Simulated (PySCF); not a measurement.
# [GeF3]− (SMILES [F][Ge-]([F])[F]) at SVWN5/def2-SVP

What is the vertical ionisation energy of [GeF3]− at SVWN5/def2-SVP? Input form: a Python script.

Program for the calculation: PySCF 2.14.0.

## (1) The structure to begin with

[GeF3]−: 4 atoms, total charge -1, spin state singlet. SMILES: `[F][Ge-]([F])[F]`. Geometry: a GFN2-xTB relaxation, a rough one for these elements and not checked as a minimum.

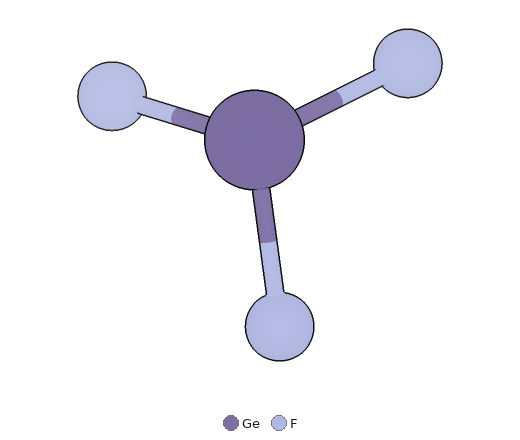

Viewed from a chosen angle; germanium purple, fluorine light blue.

## (2) The energy at SVWN5/def2-SVP

mol.xyz

```xyz
4

Ge    -0.007690     0.004630     0.667770
F      1.806220    -0.034700    -0.209550
F     -0.868040     1.590930    -0.240550
F     -0.930480    -1.560860    -0.217670
```

run.py

```python
from pyscf import gto, dft

system = gto.M(
    atom='mol.xyz',
    basis='def2-svp',
    verbose=4,
    charge=-1,
    max_memory=1860,
)

mf = dft.RKS(system)
mf.xc = 'svwn'
mf.grids.level = 6
mf.conv_tol = 1e-10
mf.kernel()
if not mf.converged:
    mf = mf.newton().run(mf.mo_coeff, mf.mo_occ)

etot = mf.e_tot
print('E = %.10f Eh' % etot)
```

Launch:

```console
$ OMP_NUM_THREADS=1 python run.py
```

The program printed:

```text
PySCF version 2.14.0

[INPUT] num. atoms = 4
[INPUT] num. electrons = 60
[INPUT] charge = -1
[INPUT] spin (= nelec alpha-beta = 2S) = 0
[INPUT] symmetry False subgroup None
[INPUT] Mole.unit = angstrom
[INPUT] Symbol           X                Y                Z      unit          X                Y                Z       unit  Magmom
[INPUT]  1 Ge    -0.007690000000   0.004630000000   0.667770000000 AA   -0.014531993898   0.008749431957   1.261902414201 Bohr   0.0
[INPUT]  2 F      1.806220000000  -0.034700000000  -0.209550000000 AA    3.413261120712  -0.065573496522  -0.395992109403 Bohr   0.0
[INPUT]  3 F     -0.868040000000   1.590930000000  -0.240550000000 AA   -1.640357865167   3.006421983354  -0.454573619264 Bohr   0.0
[INPUT]  4 F     -0.930480000000  -1.560860000000  -0.217670000000 AA   -1.758352364385  -2.949597918789  -0.411336685534 Bohr   0.0

nuclear repulsion = 267.422101533384
number of shells = 30
number of NR pGTOs = 146
number of NR cGTOs = 74
basis = def2-svp
ecp = {}

******** <class 'pyscf.dft.rks.RKS'> ********
method = RKS
initial guess = minao
damping factor = 0
level_shift factor = 0
DIIS = <class 'pyscf.scf.diis.CDIIS'>
diis_start_cycle = 1
diis_space = 8
diis_damp = 0
SCF conv_tol = 1e-10
SCF conv_tol_grad = None
SCF max_cycles = 50
direct_scf = True
direct_scf_tol = 1e-13
XC library pyscf.dft.libxc version 7.0.0
    S. Lehtola, C. Steigemann, M. J.T. Oliveira, and M. A.L. Marques.,  SoftwareX 7, 1–5 (2018)
XC functionals = svwn
    P. A. M. Dirac.,  Math. Proc. Cambridge Philos. Soc. 26, 376 (1930)
    F. Bloch.,  Z. Phys. 57, 545 (1929)
    S. H. Vosko, L. Wilk, and M. Nusair.,  Can. J. Phys. 58, 1200 (1980)
radial grids:
    Treutler-Ahlrichs [JCP 102, 346 (1995); DOI:10.1063/1.469408] (M4) radial grids

becke partition: Becke, JCP 88, 2547 (1988); DOI:10.1063/1.454033
pruning grids: <function nwchem_prune>
grids dens level: 6
symmetrized grids: False
atomic radii adjust function: <function treutler_atomic_radii_adjust>
small_rho_cutoff = 0
Set gradient conv threshold to 1e-05
Initial guess from minao.
tot grids = 255024
init E= -2370.16434820907
  HOMO = -0.293730594349446  LUMO = -0.071806666902511  gap/eV = 6.03886
cycle= 1 E= -2370.82053680285  delta_E= -0.656  |g|= 1.34  |ddm|= 1.61
  HOMO = 0.142731397409847  LUMO = 0.220034940279078  gap/eV = 2.10354
cycle= 2 E= -2367.9512728188  delta_E= 2.87  |g|= 4.01  |ddm|= 3.48
  HOMO = -0.00392529703486622  LUMO = 0.186319502280388  gap/eV = 5.17682
cycle= 3 E= -2371.12789402679  delta_E= -3.18  |g|= 0.168  |ddm|= 2.93
  HOMO = -0.0247262405069928  LUMO = 0.162865460791271  gap/eV = 5.10463
cycle= 4 E= -2371.13087839139  delta_E= -0.00298  |g|= 0.155  |ddm|= 0.342
  HOMO = -0.0255408333154872  LUMO = 0.16236866912914  gap/eV = 5.11328
cycle= 5 E= -2371.13470377512  delta_E= -0.00383  |g|= 0.0743  |ddm|= 0.124
  HOMO = -0.0244119341616176  LUMO = 0.164172555741836  gap/eV = 5.13165
cycle= 6 E= -2371.13572431292  delta_E= -0.00102  |g|= 0.0237  |ddm|= 0.064
  HOMO = -0.0235138602790452  LUMO = 0.165262115925089  gap/eV = 5.13686
cycle= 7 E= -2371.13582758327  delta_E= -0.000103  |g|= 0.00519  |ddm|= 0.0204
  HOMO = -0.0238099311908448  LUMO = 0.165080562518863  gap/eV = 5.13997
cycle= 8 E= -2371.13583257393  delta_E= -4.99e-06  |g|= 0.000592  |ddm|= 0.00336
  HOMO = -0.0238071515551801  LUMO = 0.165076950311728  gap/eV = 5.13980
cycle= 9 E= -2371.13583261907  delta_E= -4.51e-08  |g|= 0.000406  |ddm|= 0.000638
  HOMO = -0.0238036085221234  LUMO = 0.165077862006127  gap/eV = 5.13973
cycle= 10 E= -2371.13583264994  delta_E= -3.09e-08  |g|= 6.68e-05  |ddm|= 0.000366
  HOMO = -0.0238031677866575  LUMO = 0.165081886764154  gap/eV = 5.13982
cycle= 11 E= -2371.13583265137  delta_E= -1.42e-09  |g|= 5.18e-06  |ddm|= 9.95e-05
  HOMO = -0.02380309763296  LUMO = 0.165081756349462  gap/eV = 5.13982
cycle= 12 E= -2371.13583265137  delta_E= -4.55e-13  |g|= 7.22e-07  |ddm|= 4.67e-06
  HOMO = -0.0238031752313081  LUMO = 0.165081701609149  gap/eV = 5.13982
Extra cycle  E= -2371.13583265136  delta_E= 7.28e-12  |g|= 1.74e-06  |ddm|= 2.19e-06
converged SCF energy = -2371.13583265136
E = -2371.1358326514 Eh
```

It took 9.6 s on 1 thread of Arm Neoverse V1, shared host; peak memory 0.26 GiB.

## (3) Doublet neutral GeF3

input.xyz

```xyz
4

Ge    -0.007690     0.004630     0.667770
F      1.806220    -0.034700    -0.209550
F     -0.868040     1.590930    -0.240550
F     -0.930480    -1.560860    -0.217670
```

calc.py

```python
from pyscf import gto, dft

mol = gto.Mole()
mol.atom = 'input.xyz'
mol.verbose = 3
mol.max_memory = 1860
mol.spin = 1
mol.basis = 'def2-svp'
mol.build()

mf = dft.UKS(mol)
mf.xc = 'svwn'
mf.conv_tol = 1e-10
mf.grids.level = 6
mf.kernel()
if not mf.converged:
    mf = mf.newton().run(mf.mo_coeff, mf.mo_occ)

e_tot = mf.e_tot
print('E = %.10f Eh' % e_tot)
```

Launch:

```console
$ OMP_NUM_THREADS=1 python calc.py
```

The program printed:

```text
converged SCF energy = -2370.98046017908  <S^2> = 0.75184244  2S+1 = 2.0018416
E = -2370.9804601791 Eh
```

Wall time 20 s (1 thread of Arm Neoverse V1, shared host); peak memory 0.26 GiB.

## (4) What came out

At SVWN5/def2-SVP:

| quantity | value |
| --- | --- |
| singlet [GeF3]−: total energy | -2371.13583 Eh |
| singlet [GeF3]−: HOMO energy | -0.65 eV |
| singlet [GeF3]−: LUMO energy | 4.49 eV |
| singlet [GeF3]−: HOMO–LUMO gap (to an unbound level, set by the basis) | 5.14 eV |
| doublet neutral GeF3: total energy | -2370.98046 Eh |
| doublet neutral GeF3: dipole moment | 3.16 D |
| doublet neutral GeF3: HOMO energy (highest over α and β) | -8.58 eV |
| doublet neutral GeF3: LUMO energy (lowest over α and β) | -7.83 eV |
| doublet neutral GeF3: ⟨S²⟩ | 0.752 |
| vertical detachment energy (to the doublet neutral) | 4.228 eV |

The vertical ionisation energy comes to 4.23 eV (408 kJ/mol). The negative HOMO energy of the first species, 0.65 eV, lies 3.58 eV below that difference.
